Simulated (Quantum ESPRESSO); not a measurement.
# GaAs (F-43m): phonons against volume

Which modes of GaAs drive its thermal expansion?

Experimental results on record:
- volume expansion coefficient 16.2 1e-6/K, heat capacity C_P per formula unit 46.8 J/mol/K and bulk modulus 74.8 GPa near room temperature (given in “High-Throughput Prediction of Finite-Temperature Properties using the Quasi-Harmonic Approximation”, 2016, arXiv:1603.06924)

Main program and level: Quantum ESPRESSO 7.5; DFT LDA, scalar-relativistic, plane waves, GBRV ultrasoft pseudopotentials.

## Step 1: Starting point

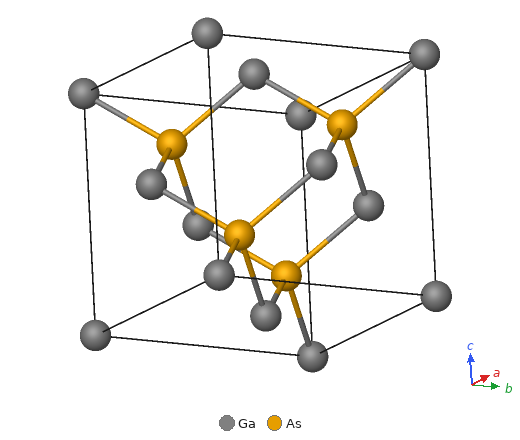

Start, viewed from a free direction; gallium grey, arsenic orange. This picture shows the conventional cell, with its axes. Bonds to atoms that aren't drawn are left out. Some periodic images of atoms are drawn too.

## Step 2: Probe on a coarse mesh

Before spending time, one coarse run tells the gap and the pressure of the starting cell.

The input, probe.in:

```
&CONTROL
  calculation = 'scf'
  prefix      = 'x'
  outdir      = './tmp'
  pseudo_dir  = './pseudo'
  tprnfor     = .true.
  tstress     = .true.
  verbosity   = 'high'
/
&SYSTEM
  ibrav       = 0
  nat         = 2
  ntyp        = 2
  ecutwfc     = 45.0
  ecutrho     = 270.0
  occupations = 'smearing'
  smearing    = 'gaussian'
  degauss     = 0.01
/
&ELECTRONS
  conv_thr         = 1.0d-07
  mixing_beta      = 0.7
  electron_maxstep = 100
/
ATOMIC_SPECIES
 Ga     69.7230  Ga.upf
 As     74.9216  As.upf
CELL_PARAMETERS angstrom
     0.000000000    2.826850000    2.826850000
     2.826850000    0.000000000    2.826850000
     2.826850000    2.826850000    0.000000000
ATOMIC_POSITIONS crystal
 Ga     0.000000000   0.000000000   0.000000000
 As     0.250000000   0.250000000   0.250000000
K_POINTS automatic
 6 6 6 0 0 0
```

Launch:

```bash
$ OMP_NUM_THREADS=1 mpirun -n 4 pw.x -nk 4 -in probe.in > probe.out
```

The log of the run:

```text
Program PWSCF v.7.5

     This program is part of the open-source Quantum ESPRESSO suite
     for quantum simulation of materials; please cite
         "P. Giannozzi et al., J. Phys.:Condens. Matter 21 395502 (2009);
         "P. Giannozzi et al., J. Phys.:Condens. Matter 29 465901 (2017);
         "P. Giannozzi et al., J. Chem. Phys. 152 154105 (2020);
     in publications or presentations arising from this work. More details at

     Message from routine setup:
     using ibrav=0 with symmetry is DISCOURAGED, use correct ibrav instead

     G-vector sticks info
     --------------------
     sticks:   dense  smooth     PW     G-vecs:    dense   smooth      PW
     Sum        1069     703    211                22995    12387    2109

     Using Slab Decomposition

     bravais-lattice index     =            0
     lattice parameter (alat)  =       7.5547  a.u.
     unit-cell volume          =     304.8842 (a.u.)^3
     number of atoms/cell      =            2
     number of atomic types    =            2
     number of electrons       =        24.00
     number of Kohn-Sham states=           16
     kinetic-energy cutoff     =      45.0000  Ry
     charge density cutoff     =     270.0000  Ry
     scf convergence threshold =      1.0E-07
     mixing beta               =       0.7000
     number of iterations used =            8  plain     mixing
     Exchange-correlation= SLA  PZ   NOGX NOGC
                           (   1   1   0   0   0   0   0)

     celldm(1)=   7.554690  celldm(2)=   0.000000  celldm(3)=   0.000000
     celldm(4)=   0.000000  celldm(5)=   0.000000  celldm(6)=   0.000000

     crystal axes: (cart. coord. in units of alat)
               a(1) = (   0.000000   0.707107   0.707107 )
               a(2) = (   0.707107   0.000000   0.707107 )
               a(3) = (   0.707107   0.707107   0.000000 )

     reciprocal axes: (cart. coord. in units 2 pi/alat)
               b(1) = ( -0.707107  0.707107  0.707107 )
               b(2) = (  0.707107 -0.707107  0.707107 )
               b(3) = (  0.707107  0.707107 -0.707107 )

     PseudoPot. # 1 for Ga read from file:
     ./pseudo/Ga.upf
     Pseudo is Ultrasoft + core correction, Zval = 19.0
     Using radial grid of  871 points,  6 beta functions with:
                l(1) =   0
                l(2) =   0
                l(3) =   1
                l(4) =   1
                l(5) =   2
                l(6) =   2
     Q(r) pseudized with  8 coefficients,  rinner =    1.250   1.250   1.250
                                                       1.250   1.250

     PseudoPot. # 2 for As read from file:
     ./pseudo/As.upf
     Pseudo is Ultrasoft + core correction, Zval =  5.0
     Using radial grid of  875 points,  6 beta functions with:
                l(1) =   0
                l(2) =   0
                l(3) =   1
                l(4) =   1
                l(5) =   2
                l(6) =   2
     Q(r) pseudized with  8 coefficients,  rinner =    1.300   1.300   1.300
                                                       1.300   1.300

     atomic species   valence    mass     pseudopotential
     Ga               19.00    69.72300     Ga( 1.00)
     As                5.00    74.92160     As( 1.00)

     24 Sym. Ops. (no inversion) found

                                    s                        frac. trans.

      isym =  1     identity

 cryst.   s( 1) = (     1          0          0      )
                  (     0          1          0      )
                  (     0          0          1      )

 cart.    s( 1) = (  1.0000000 -0.0000000  0.0000000 )
                  ( -0.0000000  1.0000000  0.0000000 )
                  ( -0.0000000  0.0000000  1.0000000 )

      isym =  2     180 deg rotation - cart. axis [0,0,1]

 cryst.   s( 2) = (     0          1         -1      )
                  (     1          0         -1      )
                  (     0          0         -1      )

 cart.    s( 2) = ( -1.0000000  0.0000000  0.0000000 )
                  (  0.0000000 -1.0000000  0.0000000 )
                  (  0.0000000 -0.0000000  1.0000000 )

      isym =  3     180 deg rotation - cart. axis [0,1,0]

 cryst.   s( 3) = (     0         -1          1      )
                  (     0         -1          0      )
                  (     1         -1          0      )

 cart.    s( 3) = ( -1.0000000 -0.0000000 -0.0000000 )
                  (  0.0000000  1.0000000 -0.0000000 )
                  (  0.0000000  0.0000000 -1.0000000 )

      isym =  4     180 deg rotation - cart. axis [1,0,0]

 cryst.   s( 4) = (    -1          0          0      )
                  (    -1          0          1      )
                  (    -1          1          0      )

 cart.    s( 4) = (  1.0000000  0.0000000 -0.0000000 )
                  ( -0.0000000 -1.0000000 -0.0000000 )
                  ( -0.0000000 -0.0000000 -1.0000000 )

      isym =  5     120 deg rotation - cart. axis [-1,-1,-1]

 cryst.   s( 5) = (     0          0          1      )
[...]
cart.    s( 5) = (  0.0000000  1.0000000 -0.0000000 )
[...]
isym =  6     120 deg rotation - cart. axis [-1,1,1]

 cryst.   s( 6) = (     1         -1          0      )
[...]
cart.    s( 6) = ( -0.0000000 -1.0000000 -0.0000000 )
[...]
isym =  7     120 deg rotation - cart. axis [1,1,-1]

 cryst.   s( 7) = (    -1          1          0      )
[...]
cart.    s( 7) = ( -0.0000000  1.0000000  0.0000000 )
[...]
isym =  8     120 deg rotation - cart. axis [1,-1,1]

 cryst.   s( 8) = (     0          0         -1      )
[...]
cart.    s( 8) = (  0.0000000 -1.0000000  0.0000000 )
[...]
isym =  9     120 deg rotation - cart. axis [1,1,1]

 cryst.   s( 9) = (     0          1          0      )
[...]
cart.    s( 9) = ( -0.0000000  0.0000000  1.0000000 )
[...]
isym = 10     120 deg rotation - cart. axis [-1,1,-1]

 cryst.   s(10) = (    -1          0          1      )
[...]
cart.    s(10) = (  0.0000000 -0.0000000  1.0000000 )
[...]
isym = 11     120 deg rotation - cart. axis [1,-1,-1]

 cryst.   s(11) = (     1          0         -1      )
[...]
cart.    s(11) = (  0.0000000  0.0000000 -1.0000000 )
[...]
isym = 12     120 deg rotation - cart. axis [-1,-1,1]

 cryst.   s(12) = (     0         -1          0      )
[...]
-86.9815 -86.9811 -86.9811  -7.8886  -7.8599  -7.8599  -7.7862  -7.7862
    -5.4876   4.1949   6.5990   6.5990   8.4639  11.2084  11.2084  11.5535

     occupation numbers
     1.0000   1.0000   1.0000   1.0000   1.0000   1.0000   1.0000   1.0000
     1.0000   1.0000   1.0000   1.0000   0.0000   0.0000   0.0000   0.0000

          k = 0.2357 0.2357-0.2357 (  1540 PWs)   bands (ev):

   -86.9817 -86.9811 -86.9811  -7.9282  -7.8500  -7.8500  -7.7844  -7.7844
    -4.6593   1.5348   6.0512   6.0512   8.0395  11.6266  11.6266  14.0772

     occupation numbers
     1.0000   1.0000   1.0000   1.0000   1.0000   1.0000   1.0000   1.0000
     1.0000   1.0000   1.0000   1.0000   0.0000   0.0000   0.0000   0.0000

          k =-0.3536-0.3536 0.3536 (  1538 PWs)   bands (ev):

   -86.9814 -86.9812 -86.9812  -7.9459  -7.8464  -7.8464  -7.7821  -7.7821
    -4.0414   0.2754   5.8361   5.8361   7.8195  11.5651  11.5651  14.5692

     occupation numbers
     1.0000   1.0000   1.0000   1.0000   1.0000   1.0000   1.0000   1.0000
     1.0000   1.0000   1.0000   1.0000   0.0000   0.0000   0.0000   0.0000

          k = 0.2357 0.0000-0.0000 (  1531 PWs)   bands (ev):

[...]
occupation numbers
[...]
k = 0.3536 0.1179-0.1179 (  1549 PWs)   bands (ev):

[...]
occupation numbers
[...]
k =-0.2357-0.4714 0.4714 (  1555 PWs)   bands (ev):

[...]
occupation numbers
[...]
k =-0.1179-0.3536 0.3536 (  1557 PWs)   bands (ev):

[...]
occupation numbers
[...]
k = 0.0000-0.2357 0.2357 (  1558 PWs)   bands (ev):

[...]
occupation numbers
[...]
k = 0.4714 0.0000-0.0000 (  1580 PWs)   bands (ev):

[...]
occupation numbers
[...]
k =-0.1179-0.5893 0.5893 (  1567 PWs)   bands (ev):

[...]
occupation numbers
[...]
k =-0.0000-0.4714 0.4714 (  1550 PWs)   bands (ev):

[...]
occupation numbers
[...]
k =-0.7071 0.0000 0.0000 (  1588 PWs)   bands (ev):

[...]
occupation numbers
[...]
k =-0.2357-0.4714 0.7071 (  1564 PWs)   bands (ev):

[...]
occupation numbers
[...]
k =-0.1179-0.3536 0.5893 (  1556 PWs)   bands (ev):

   -86.9816 -86.9815 -86.9814  -7.9592  -7.8382  -7.8266  -7.7941  -7.7822
    -3.4906   0.4128   3.2873   4.5045  10.4898  11.2389  13.0966  14.2994

     occupation numbers
     1.0000   1.0000   1.0000   1.0000   1.0000   1.0000   1.0000   1.0000
     1.0000   1.0000   1.0000   1.0000   0.0000   0.0000   0.0000   0.0000

          k =-0.7071 0.2357 0.0000 (  1558 PWs)   bands (ev):

   -86.9817 -86.9816 -86.9813  -7.9682  -7.8300  -7.8204  -7.8012  -7.7786
    -3.2573   0.2211   3.6114   3.7507  10.1504  10.3375  14.0016  14.3003

     occupation numbers
     1.0000   1.0000   1.0000   1.0000   1.0000   1.0000   1.0000   1.0000
     1.0000   1.0000   1.0000   1.0000   0.0000   0.0000   0.0000   0.0000

     the Fermi energy is     7.1529 ev

!    total energy              =    -454.82399054 Ry
     estimated scf accuracy    <       0.00000006 Ry
     smearing contrib. (-TS)   =      -0.00002924 Ry
     internal energy E=F+TS    =    -454.82396130 Ry

     The total energy is F=E-TS. E is the sum of the following terms:
     one-electron contribution =    -407.25003257 Ry
     hartree contribution      =     211.21221222 Ry
     xc contribution           =     -78.87837574 Ry
     ewald contribution        =    -179.90776521 Ry

     convergence has been achieved in  10 iterations

     Forces acting on atoms (cartesian axes, Ry/au):

     atom    1 type  1   force =     0.00000000   -0.00000000   -0.00000000
     atom    2 type  2   force =    -0.00000000    0.00000000    0.00000000
     The non-local contrib.  to forces
     atom    1 type  1   force =    -0.00000000   -0.00000000    0.00000000
     atom    2 type  2   force =    -0.00000000   -0.00000000    0.00000000
     The ionic contribution  to forces
     atom    1 type  1   force =    -0.00000000   -0.00000000   -0.00000000
     atom    2 type  2   force =    -0.00000000   -0.00000000   -0.00000000
     The local contribution  to forces
     atom    1 type  1   force =     0.00000000    0.00000000    0.00000000
     atom    2 type  2   force =    -0.00000000    0.00000000   -0.00000000
     The core correction contribution to forces
     atom    1 type  1   force =    -0.00000000    0.00000000    0.00000000
     atom    2 type  2   force =     0.00000000    0.00000000   -0.00000000
     The Hubbard contrib.    to forces
     atom    1 type  1   force =     0.00000000    0.00000000    0.00000000
     atom    2 type  2   force =     0.00000000    0.00000000    0.00000000
     The SCF correction term to forces
     atom    1 type  1   force =    -0.00000000    0.00000000    0.00000000
     atom    2 type  2   force =    -0.00000000    0.00000000   -0.00000000

     Total force =     0.000000     Total SCF correction =     0.000000

     Computing stress (Cartesian axis) and pressure

          total   stress  (Ry/bohr**3)                   (kbar)     P=      -24.67
  -0.00016770  -0.00000000   0.00000000          -24.67       -0.00        0.00
  -0.00000000  -0.00016770   0.00000000           -0.00      -24.67        0.00
   0.00000000   0.00000000  -0.00016770            0.00        0.00      -24.67

     kinetic stress (kbar)   8799.53     -0.00     -0.00
                               -0.00   8799.53     -0.00
                                0.00     -0.00   8799.53

     local   stress (kbar)  -8063.43     -0.00      0.00
                               -0.00  -8063.43     -0.00
                                0.00     -0.00  -8063.43

     nonloc. stress (kbar)   1475.58     -0.00     -0.00
                               -0.00   1475.58     -0.00
                               -0.00      0.00   1475.58

     hartree stress (kbar)  33969.61      0.00      0.00
                                0.00  33969.61     -0.00
                                0.00     -0.00  33969.61

     exc-cor stress (kbar)   9916.83      0.00      0.00
                                0.00   9916.83      0.00
                                0.00      0.00   9916.83

     corecor stress (kbar) -17187.93     -0.00     -0.00
                               -0.00 -17187.93     -0.00
                               -0.00     -0.00 -17187.93

     ewald   stress (kbar) -28934.86      0.00      0.00
                                0.00 -28934.86      0.00
                                0.00      0.00 -28934.86

     hubbard stress (kbar)      0.00      0.00      0.00
                                0.00      0.00      0.00
                                0.00      0.00      0.00

     DFT-D   stress (kbar)      0.00      0.00      0.00
[...]
XDM     stress (kbar)      0.00      0.00      0.00
[...]
dft-nl  stress (kbar)      0.00      0.00      0.00
                                0.00      0.00      0.00
                                0.00      0.00      0.00

     TS-vdW  stress (kbar)      0.00      0.00      0.00
                                0.00      0.00      0.00
                                0.00      0.00      0.00

     MDB     stress (kbar)      0.00      0.00      0.00
                                0.00      0.00      0.00
                                0.00      0.00      0.00

     3D-RISM stress (kbar)      0.00      0.00      0.00
                                0.00      0.00      0.00
                                0.00      0.00      0.00

     Writing all to output data dir ./tmp/x.save/ :
     XML data file, charge density, pseudopotentials, collected wavefunctions

   JOB DONE.
```

Elapsed: 4.3 s, on 4 MPI ranks of Intel Xeon Platinum 8488C (Sapphire Rapids), shared host; 15 s of CPU time.

Numbers from this step:

| Item | Value |
| --- | --- |
| volume per atom | 22.59 Å³ |
| pressure | -2.467 GPa |
| gap on the k-mesh | 0.2850 eV |

The start is under -2.5 GPa at this level and looks like an insulator or semiconductor on this mesh.

(Part 1 of 7 ends here.)

[Logs are printed without paths, hosts, clocks, repeated set-up lines and the standing remarks that a program may print on its own settings, such as how far it seeks lower states.]

[Hosts, paths, dates, database ids (printed as entryN), source tags and the programs' standing remarks are cut or masked in the printed files.]

[A step with changed settings may run another functional than the one named; its input shows which.]

[Of the runs on displaced cells, only some may be shown.]
